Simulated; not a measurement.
# GaN under uniaxial strain along [110]

How do the gap, the valleys and the masses of GaN change under stress along [110]? The cell was relaxed beforehand at this level; its volume lies 0.6 % under that of the starting entry.

Calculated with an electronic-structure code; DFT r2SCAN, spin-orbit coupling, plane waves, PAW; PAW set soft_1.

## (1) The starting structure

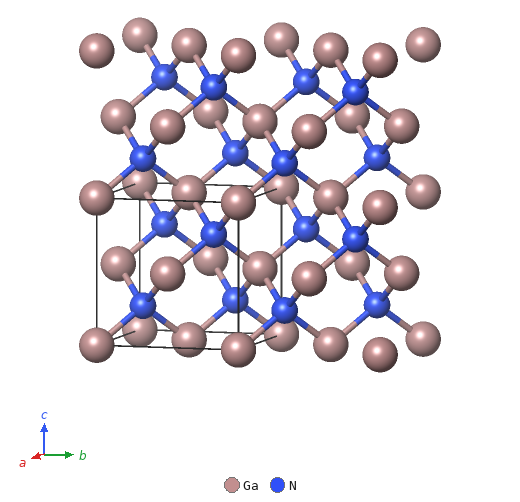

The starting structure, seen slightly off an axis (gallium pink, nitrogen blue). 1×2×2 cells are drawn. This picture shows the conventional cell, with its axes. Bonds to atoms that aren't drawn are left out. Some periodic images of atoms are drawn too.

Structure file:

```
Ga N
1.0
     0.00000    2.24888    2.24888
     2.24888    0.00000    2.24888
     2.24888    2.24888    0.00000
Ga N
1 1
Direct
  0.00000 0.00000 0.00000
  0.25000 0.25000 0.25000
```

## (2) Tight relaxation

The runs that follow take small differences, which need a base closer to rest than an ordinary relaxation gives.

The input, input.yaml:

```yaml
crystal:
  lattice:
    - [0.0, 2.2488781877, 2.2488781877]
    - [2.2488781877, 0.0, 2.2488781877]
    - [2.2488781877, 2.2488781877, 0.0]
  atoms:
    - { symbol: Ga, position: [0.0, 0.0, 0.0] }
    - { symbol: "N", position: [0.25, 0.25, 0.25] }
kpoints:
  mp_grid: { grid: [8, 8, 8] }
hamiltonian:
  xc: r2scan
  pseudopotentials: { kind: paw_fr, paw: { folder: soft_1 } }
scf:
  occupations: { method: fixed }
output:
  forces: true
  stress: true
  eigenvalues: true
basis:
  ecutwfc: 600.0
magnetization:
  noncollinear: true
  spin_orbit: true
relax:
  adjacent_minimum: "off"
  f_tol: 0.001
  max_steps: 60
  cell: { stress_tol: 0.01 }
```

Started as:

```console
$ dft run input.yaml --threads 4 --pin off --max-ram 9216MiB --backend cpu --events-out ev --progress --plain --runs-dir out
```

Numbers of over 12 decimals in the logs are rounded to 6 here.

The log of the run:

```text
Engine: dft, x86_64-unknown-linux-gnu
Pseudopotentials: kind: paw_fr
Pseudopotential: Ga, paw, valence charge 13, recommended cutoff 500 eV (meta_gga), soft_1/Ga.paw
Pseudopotential: N, paw, valence charge 5, recommended cutoff 500 eV (meta_gga), soft_1/N.paw
Functional definition: r2SCAN
  parameter k0 = 0.174
  parameter k1 = 0.065
  parameter a1 = 4.9479
[...]
F+E_penalty+E_count = -4173.88418910 eV   max|allowed force component| = 1.388e-17 eV/Å   (the final SCF, on the basis selected at the relaxed cell)
  cell:  # Å, volume = 22.7472 Å³
    - [0.0, 2.2488781877, 2.2488781877]
    - [2.2488781877, 0.0, 2.2488781877]
    - [2.2488781877, 2.2488781877, 0.0]
  atoms:
    - { symbol: Ga, position: [0.0, 0.0, 0.0] }
    - { symbol: N, position: [0.25, 0.25, 0.25] }
[key lines of the parts left out:]
SCF converged after 5 iterations
Magnetization: |M| = 0.0000 μB,  M = (+0.0000, +0.0000, +0.0000) μB
Free energy (F): -4173.884189 eV
Fermi energy:    9.456649 eV
P = ⅓ Tr σ = 0.0047 GPa (0.047 kbar)
```

Wall time 16 s (4 threads of Intel Xeon at 2.50GHz (Skylake/Cascade Lake), shared host); peak memory 0.57 GiB.

Little changed from the start: no atom moved by 0.005 Å and no cell edge by 0.1 %.

Numbers from this step:

```yaml
free_energy: -4173.8842 eV
pressure: 0.004719 GPa
energy_per_atom: -2086.9421 eV
volume_per_atom: 11.37 Å³/atom
vbm_k: 0, 0, 0
cbm_k: 0, 0, 0
gap_on_the_ground_state_mesh: 2.167 eV
direct_gap_on_the_ground_state_mesh: 2.167 eV
```

## (3) Cell, strain +0 %

A single point: the atoms stay put, and the electrons are solved self-consistently.

The unstrained member of the series.

input.yaml, as its differences from that of step 2:

```diff
@@ -14,3 +14,3 @@
 scf:
-  occupations: { method: fixed }
+  occupations: { method: gaussian, width: 0.02 }
 output:
@@ -24,6 +24 @@
   spin_orbit: true
-relax:
-  adjacent_minimum: "off"
-  f_tol: 0.001
-  max_steps: 60
-  cell: { stress_tol: 0.01 }
```

The log of the run:

```text
[...]
Crystal: 2 atoms, lattice volume = 22.747 Å³
Basis set: ecut = 600 eV, 749 PW (Γ), exchange–correlation on 108×108×108 points (64 copies of the dense FFT grid, shifted against one another)
Bands: 26, of which v1, the nominal top of the filled ones, is band 18 counted from 1 (17 counted from 0)
[...]
k-point 1: bands = [... 14 lower, 9.2807, 9.2807, 9.2866, 9.2949, 12.7779, 12.7779, 19.7904, 19.7904, ... 4 higher]
  k-point 2: bands = [... 14 lower, 8.9056, 8.9056, 8.9166, 8.9280, 14.0474, 14.0474, 18.9799, 18.9799, ... 4 higher]
  k-point 28: bands = [... 14 lower, 5.6235, 5.6260, 5.7125, 5.7596, 16.1927, 16.2003, 18.6598, 18.6698, ... 4 higher]
[key lines of the parts left out:]
SCF converged after 8 iterations
Magnetization: |M| = 0.0000 μB,  M = (+0.0000, +0.0000, +0.0000) μB
Free energy (F): -4173.884189 eV
Fermi energy:    10.540396 eV
P = ⅓ Tr σ = 0.0046 GPa (0.046 kbar)
```

The job ended after 8.3 s (4 threads; peak memory 0.56 GiB).

The pressure is 0.00 GPa.

The run ends at a pressure of 0.00 GPa.

## (4) Band edges, strain +0 %

The curvature is taken from levels at small steps around each extremum, in 13 directions and at two step lengths.

input.yaml, the sections that differ from step 3:

```yaml
scf:
  occupations: { method: gaussian, width: 0.01 }
  n_extra_bands: 16
output:
  eigenvalues: true
  eigenstates:
    kpoints:
      - [0.0, 0.0, 0.0]
      - [0.0, 0.002863361, 0.002863361]
      - [0.002863361, 0.0, 0.002863361]
      - [0.002863361, 0.002863361, 0.0]
      - [0.002024702, 0.002024702, 0.004049403]
      - [-0.002024702, 0.002024702, 0.0]
      - [0.002024702, 0.004049403, 0.002024702]
      - [-0.002024702, 0.0, 0.002024702]
      [... 98 more points cut here ...]
checkpoint:
  read: start.run
  write: ck
  compress: false
  write_wavefunctions: false
  write_every: 100000
# crystal, kpoints, hamiltonian, basis, magnetization: as in step 3
```

The log of the run:

```text
[...]
Crystal: 2 atoms, lattice volume = 22.747 Å³
Basis set: ecut = 600 eV, 749 PW (Γ), exchange–correlation on 108×108×108 points (64 copies of the dense FFT grid, shifted against one another)
Bands: 34, of which v1, the nominal top of the filled ones, is band 18 counted from 1 (17 counted from 0)
Symmetry: 24 space group operations + 24 with time reversal
[...]
k-point 0: bands = [... 14 lower, 9.4566, 9.4566, 9.4566, 9.4566, 11.6241, 11.6241, 20.3060, 20.3060, ... 12 higher]
  k-point 1: bands = [... 14 lower, 9.2807, 9.2807, 9.2866, 9.2949, 12.7779, 12.7779, 19.7904, 19.7904, ... 12 higher]
  k-point 2: bands = [... 14 lower, 8.9056, 8.9056, 8.9166, 8.9280, 14.0474, 14.0474, 18.9800, 18.9800, ... 12 higher]
  k-point 28: bands = [... 14 lower, 5.6235, 5.6260, 5.7125, 5.7596, 16.1927, 16.2004, 18.6598, 18.6698, ... 12 higher]
[key lines of the parts left out:]
SCF converged after 2 iterations
Magnetization: |M| = 0.0000 μB,  M = (+0.0000, +0.0000, +0.0000) μB
Free energy (F): -4173.884189 eV
Fermi energy:    10.540368 eV
```

It took 18 s on 4 threads; peak memory 0.55 GiB.

Principal masses from central differences at 0.008 and 0.03 1/Å; none where several bands meet, where no mass tensor could be fitted or where the gap at the point is too small for a parabola. Band extrema:

```tsv
band	point	k1	k2	k3	valleys in the zone	degeneracy	E - E_VBM (eV)	direct gap there (eV)	m1 (m_e)	m2 (m_e)	m3 (m_e)	DOS mass of one valley (m_e)	conductivity mass (m_e)	non-parabolicity (1/eV)
conduction	Γ	0	0	0	1	2	2.167	2.167	0.171	0.171	0.171	0.171	0.171	-
valence	Γ	0	0	0	1	4	0	2.167	-	-	-	-	-	-
```

The gap is 2.167 eV.

## (5) Cell, strain -0.5 %

The strain along the axis is imposed. The two axes across it are adjusted in a few runs until their stresses vanish, with the ions relaxed where symmetry leaves them free; the last run is shown.

The cell differs from the one that the last finished run ended in (c 3.180 → 3.164 Å).

input.yaml, the sections that differ from step 4:

```yaml
crystal:
  lattice:
    - [-0.0051711418, 2.2428049386, 2.2554229403]
    - [2.2428049386, -0.0051711418, 2.2554229403]
    - [2.2376337968, 2.2376337968, 0.0]
  atoms:
    - { symbol: Ga, position: [0.0, 0.0, 0.0] }
    - { symbol: "N", position: [0.25, 0.25, 0.25] }
scf:
  occupations: { method: gaussian, width: 0.02 }
output:
  forces: true
  stress: true
  eigenvalues: true
relax:
  adjacent_minimum: "off"
  f_tol: 0.001
  max_steps: 60
# kpoints, hamiltonian, basis, magnetization: as in step 4
# checkpoint: removed
```

The log of the run:

```text
[...]
k-point 94: bands = [... 14 lower, 6.6691, 6.6691, 6.7476, 6.7476, 13.2883, 13.2883, 16.8774, 16.8774, ... 4 higher]
--- Relaxed structure (4 steps of the walk, 4 accepted, 0 SCFs on fresh bases) ---
  F+E_penalty+E_count = -4173.88365684 eV   max|allowed force component| = 4.989e-4 eV/Å
  atoms:
    - { symbol: Ga, position: [-0.000333749, -0.000333749, 0.000333749] }
    - { symbol: N, position: [0.250334, 0.250334, 0.249666] }
[key lines of the parts left out:]
SCF converged after 2 iterations
Magnetization: |M| = 0.0000 μB,  M = (+0.0000, +0.0000, +0.0000) μB
Free energy (F): -4173.883657 eV
Fermi energy:    10.597539 eV
P = ⅓ Tr σ = 0.4971 GPa (4.971 kbar)
```

Run time: 68 s. Hardware: 4 threads; peak memory 0.68 GiB.

Hardly anything moved in the relaxation; the energy changed by under 0.2 meV an atom.

With a free strain of -0.04 % and +0.29 %, built into this cell, the stress on the free axes is gone.

## (6) Band edges, strain -0.5 %

The input, input.yaml:

```yaml
crystal:
  lattice:
    - [-0.0051711418, 2.2428049386, 2.2554229403]
    - [2.2428049386, -0.0051711418, 2.2554229403]
    - [2.2376337968, 2.2376337968, 0.0]
  atoms:
    - { symbol: Ga, position: [-0.0003337494, -0.0003337494, 0.0003337494] }
    - { symbol: "N", position: [0.2503337494, 0.2503337494, 0.2496662506] }
kpoints:
  mp_grid: { grid: [8, 8, 8] }
hamiltonian:
  xc: r2scan
  pseudopotentials: { kind: paw_fr, paw: { folder: soft_1 } }
scf:
  occupations: { method: gaussian, width: 0.01 }
  n_extra_bands: 16
output:
  eigenvalues: true
  eigenstates:
    kpoints:
      - [0.0, 0.0, 0.0]
      - [-6.584e-06, 0.002855628, 0.002849044]
      - [0.002855628, -6.584e-06, 0.002849044]
      - [0.002871694, 0.002871694, 0.0]
      - [0.002014578, 0.002014578, 0.004029156]
      - [-0.00202389, 0.00202389, 0.0]
      - [0.002025938, 0.004049828, 0.002014578]
      - [-0.00203525, -1.136e-05, 0.002014578]
      [... 98 more points cut here ...]
basis:
  ecutwfc: 600.0
magnetization:
  noncollinear: true
  spin_orbit: true
checkpoint:
  read: start.run
  write: ck
  compress: false
  write_wavefunctions: false
  write_every: 100000
```

The log of the run:

```text
[...]
Crystal: 2 atoms, lattice volume = 22.690 Å³
Basis set: ecut = 600 eV, 745 PW (Γ), exchange–correlation on 108×108×108 points (64 copies of the dense FFT grid, shifted against one another)
Bands: 34, of which v1, the nominal top of the filled ones, is band 18 counted from 1 (17 counted from 0)
Symmetry: 4 space group operations + 4 with time reversal
[...]
k-point 0: bands = [... 14 lower, 9.4858, 9.4858, 9.5164, 9.5164, 11.6787, 11.6787, 20.3546, 20.3546, ... 12 higher]
  k-point 1: bands = [... 14 lower, 9.3121, 9.3125, 9.3183, 9.3266, 12.8272, 12.8277, 19.8647, 19.8731, ... 12 higher]
  k-point 2: bands = [... 14 lower, 8.9310, 8.9324, 8.9477, 8.9580, 14.0905, 14.0911, 19.0437, 19.0485, ... 12 higher]
  k-point 94: bands = [... 14 lower, 6.6691, 6.6691, 6.7476, 6.7476, 13.2883, 13.2883, 16.8774, 16.8774, ... 12 higher]
[key lines of the parts left out:]
SCF converged after 2 iterations
Magnetization: |M| = 0.0000 μB,  M = (+0.0000, +0.0000, +0.0000) μB
Free energy (F): -4173.883657 eV
Fermi energy:    10.597541 eV
```

It took 26 s on 4 threads; peak memory 0.68 GiB; 98 s of CPU time.

Principal masses from central differences at 0.008 and 0.03 1/Å; none where several bands meet, where no mass tensor could be fitted or where the gap at the point is too small for a parabola; none for the valence maximum, since another band lies close below it and the curvature changes within a few kT or between the two step lengths. Band extrema:

```tsv
band	point	k1	k2	k3	valleys in the zone	degeneracy	E - E_VBM (eV)	direct gap there (eV)	m1 (m_e)	m2 (m_e)	m3 (m_e)	DOS mass of one valley (m_e)	conductivity mass (m_e)	non-parabolicity (1/eV)
conduction	Γ	0	0	0	1	2	2.162	2.162	0.171	0.173	0.173	0.172	0.172	-
valence	Γ	0	0	0	1	2	0	2.162	-	-	-	-	-	-
```

The gap is 2.162 eV, -5 meV against the first member of the series.

## (7) Cell, strain +0.5 %

The cell differs from the one that the last finished run ended in (c 3.164 → 3.196 Å, α 60.2 → 59.8°, β 60.2 → 59.8°; other edges change by under 0.2 %).

input.yaml, the sections that differ from step 6:

```yaml
crystal:
  lattice:
    - [0.0051711418, 2.2549514368, 2.2423334351]
    - [2.2549514368, 0.0051711418, 2.2423334351]
    - [2.2601225786, 2.2601225786, 0.0]
  atoms:
    - { symbol: Ga, position: [0.0, 0.0, 0.0] }
    - { symbol: "N", position: [0.25, 0.25, 0.25] }
scf:
  occupations: { method: gaussian, width: 0.02 }
output:
  forces: true
  stress: true
  eigenvalues: true
relax:
  adjacent_minimum: "off"
  f_tol: 0.001
  max_steps: 60
# kpoints, hamiltonian, basis, magnetization: as in step 6
# checkpoint: removed
```

The log of the run:

```text
[...]
Crystal: 2 atoms, lattice volume = 22.804 Å³
Basis set: ecut = 600 eV, 749 PW (Γ), exchange–correlation on 108×108×108 points (64 copies of the dense FFT grid, shifted against one another)
Bands: 26, of which v1, the nominal top of the filled ones, is band 18 counted from 1 (17 counted from 0)
[...]
k-point 94: bands = [... 14 lower, 6.5534, 6.5534, 6.6309, 6.6309, 13.1605, 13.1605, 16.6444, 16.6444, ... 4 higher]
--- Relaxed structure (4 steps of the walk, 4 accepted, 0 SCFs on fresh bases) ---
  F+E_penalty+E_count = -4173.88366889 eV   max|allowed force component| = 4.782e-4 eV/Å
  atoms:
    - { symbol: Ga, position: [0.000328743, 0.000328743, -0.000328743] }
    - { symbol: N, position: [0.249671, 0.249671, 0.250329] }
[key lines of the parts left out:]
SCF converged after 2 iterations
Magnetization: |M| = 0.0000 μB,  M = (+0.0000, +0.0000, +0.0000) μB
Free energy (F): -4173.883669 eV
Fermi energy:    10.501579 eV
P = ⅓ Tr σ = -0.4798 GPa (-4.798 kbar)
```

Wall time 63 s (4 threads); peak memory 0.69 GiB; 3.8 min of CPU time.

Hardly anything moved in the relaxation; the energy changed by under 0.2 meV an atom.

With a free strain of +0.04 % and -0.29 %, built into this cell, the stress on the free axes is gone.

## (8) Band edges, strain +0.5 %

The input, input.yaml:

```yaml
crystal:
  lattice:
    - [0.0051711418, 2.2549514368, 2.2423334351]
    - [2.2549514368, 0.0051711418, 2.2423334351]
    - [2.2601225786, 2.2601225786, 0.0]
  atoms:
    - { symbol: Ga, position: [0.0003287427, 0.0003287427, -0.0003287427] }
    - { symbol: "N", position: [0.2496712573, 0.2496712573, 0.2503287427] }
kpoints:
  mp_grid: { grid: [8, 8, 8] }
hamiltonian:
  xc: r2scan
  pseudopotentials: { kind: paw_fr, paw: { folder: soft_1 } }
scf:
  occupations: { method: gaussian, width: 0.01 }
  n_extra_bands: 16
output:
  eigenvalues: true
  eigenstates:
    kpoints:
      - [0.0, 0.0, 0.0]
      - [6.584e-06, 0.002871093, 0.002877677]
      - [0.002871093, 6.584e-06, 0.002877677]
      - [0.002855028, 0.002855028, 0.0]
      - [0.002034825, 0.002034825, 0.00406965]
      - [-0.002025514, 0.002025514, 0.0]
      - [0.002023465, 0.004048979, 0.002034825]
      - [-0.002014154, 1.136e-05, 0.002034825]
      [... 98 more points cut here ...]
basis:
  ecutwfc: 600.0
magnetization:
  noncollinear: true
  spin_orbit: true
checkpoint:
  read: start.run
  write: ck
  compress: false
  write_wavefunctions: false
  write_every: 100000
```

The log of the run:

```text
[...]
Crystal: 2 atoms, lattice volume = 22.804 Å³
Basis set: ecut = 600 eV, 749 PW (Γ), exchange–correlation on 108×108×108 points (64 copies of the dense FFT grid, shifted against one another)
Bands: 34, of which v1, the nominal top of the filled ones, is band 18 counted from 1 (17 counted from 0)
Symmetry: 4 space group operations + 4 with time reversal
[...]
k-point 0: bands = [... 14 lower, 9.4214, 9.4214, 9.4339, 9.4339, 11.5693, 11.5693, 20.2470, 20.2470, ... 12 higher]
  k-point 1: bands = [... 14 lower, 9.2495, 9.2495, 9.2560, 9.2640, 12.7281, 12.7285, 19.7093, 19.7172, ... 12 higher]
  k-point 2: bands = [... 14 lower, 8.8751, 8.8763, 8.8920, 8.9020, 14.0039, 14.0044, 18.9107, 18.9153, ... 12 higher]
  k-point 94: bands = [... 14 lower, 6.5534, 6.5534, 6.6309, 6.6309, 13.1605, 13.1605, 16.6444, 16.6444, ... 12 higher]
[key lines of the parts left out:]
SCF converged after 2 iterations
Magnetization: |M| = 0.0000 μB,  M = (+0.0000, +0.0000, +0.0000) μB
Free energy (F): -4173.883669 eV
Fermi energy:    10.501581 eV
```

Run time: 26 s. Hardware: 4 threads; peak memory 0.69 GiB; 96 s of CPU time.

Principal masses from central differences at 0.008 and 0.03 1/Å; none where several bands meet, where no mass tensor could be fitted or where the gap at the point is too small for a parabola; none for the valence maximum, since another band lies close below it and the curvature changes within a few kT or between the two step lengths. Band extrema:

```tsv
band	point	k1	k2	k3	valleys in the zone	degeneracy	E - E_VBM (eV)	direct gap there (eV)	m1 (m_e)	m2 (m_e)	m3 (m_e)	DOS mass of one valley (m_e)	conductivity mass (m_e)	non-parabolicity (1/eV)
conduction	Γ	0	0	0	1	2	2.135	2.135	0.169	0.169	0.172	0.17	0.17	-
valence	Γ	0	0	0	1	2	0	2.135	-	-	-	-	-	-
```

The gap is 2.135 eV, -32 meV against the first member of the series.

## (9) Cell, strain -1 %

The cell differs from the one that the last finished run ended in (c 3.196 → 3.149 Å, α 59.8 → 60.3°, β 59.8 → 60.3°; other edges change by under 0.2 %).

input.yaml, the sections that differ from step 8:

```yaml
crystal:
  lattice:
    - [-0.0103422836, 2.2367316895, 2.261967693]
    - [2.2367316895, -0.0103422836, 2.261967693]
    - [2.2263894058, 2.2263894058, 0.0]
  atoms:
    - { symbol: Ga, position: [0.0, 0.0, 0.0] }
    - { symbol: "N", position: [0.25, 0.25, 0.25] }
scf:
  occupations: { method: gaussian, width: 0.02 }
output:
  forces: true
  stress: true
  eigenvalues: true
relax:
  adjacent_minimum: "off"
  f_tol: 0.001
  max_steps: 60
# kpoints, hamiltonian, basis, magnetization: as in step 8
# checkpoint: removed
```

The log of the run:

```text
[...]
Crystal: 2 atoms, lattice volume = 22.633 Å³
Basis set: ecut = 600 eV, 745 PW (Γ), exchange–correlation on 108×108×108 points (64 copies of the dense FFT grid, shifted against one another)
Bands: 26, of which v1, the nominal top of the filled ones, is band 18 counted from 1 (17 counted from 0)
[...]
k-point 94: bands = [... 14 lower, 6.6978, 6.6978, 6.8384, 6.8384, 13.3510, 13.3510, 16.9993, 16.9993, ... 4 higher]
--- Relaxed structure (5 steps of the walk, 5 accepted, 0 SCFs on fresh bases) ---
  F+E_penalty+E_count = -4173.88204653 eV   max|allowed force component| = 6.586e-5 eV/Å
  atoms:
    - { symbol: Ga, position: [-0.000681437, -0.000681437, 0.000681437] }
    - { symbol: N, position: [0.250681, 0.250681, 0.249319] }
[key lines of the parts left out:]
SCF converged after 2 iterations
Magnetization: |M| = 0.0000 μB,  M = (+0.0000, +0.0000, +0.0000) μB
Free energy (F): -4173.882047 eV
Fermi energy:    10.656790 eV
P = ⅓ Tr σ = 0.9971 GPa (9.971 kbar)
```

It took 77 s on 4 threads; peak memory 0.68 GiB.

Hardly anything moved in the relaxation; the energy changed by under 0.2 meV an atom.

With a free strain of -0.08 % and +0.58 %, built into this cell, the stress on the free axes is gone.

[end of part 1 of 3]

[Launcher and loader lines and one remark on files are left out of these logs.]

[Logs are printed without paths, hosts, clocks, repeated set-up lines and the standing remarks that a program may print on its own settings, such as how far it seeks lower states.]

[Hosts, paths, dates, database ids (printed as entryN), source tags and the programs' standing remarks are cut or masked in the printed files.]
